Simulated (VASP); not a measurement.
# The band structure of YSb, by element

YSb, cubic, space group Fm3̄m (No. 225), a = 6.165 Å. Computed with LDA and spin–orbit coupling in VASP (a plane-wave cutoff of 350 eV and 6 × 6 × 6 k-points). The size of the dots shows how much of each state lies on each element, as shares of the weight projected on atoms.

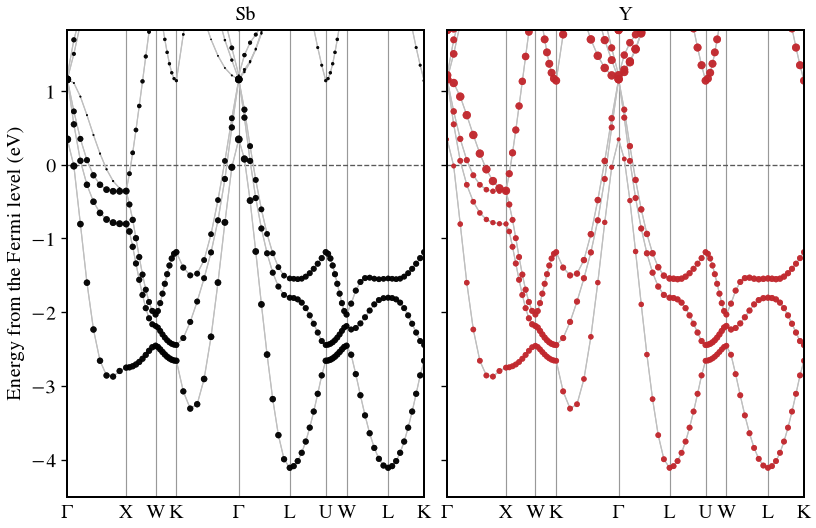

Within 0.3 eV of the Fermi level the states on these lines have 56 % of their weight on Y and 44 % on Sb.

The run (VASP, SCF and bands, LDA, spin-orbit, YSb, 2 atoms, k-mesh 6×6×6, cutoff 350 eV) took 49 s on 4 MPI ranks of Intel Xeon Platinum 8259CL at 2.50GHz (Skylake/Cascade Lake), shared host.
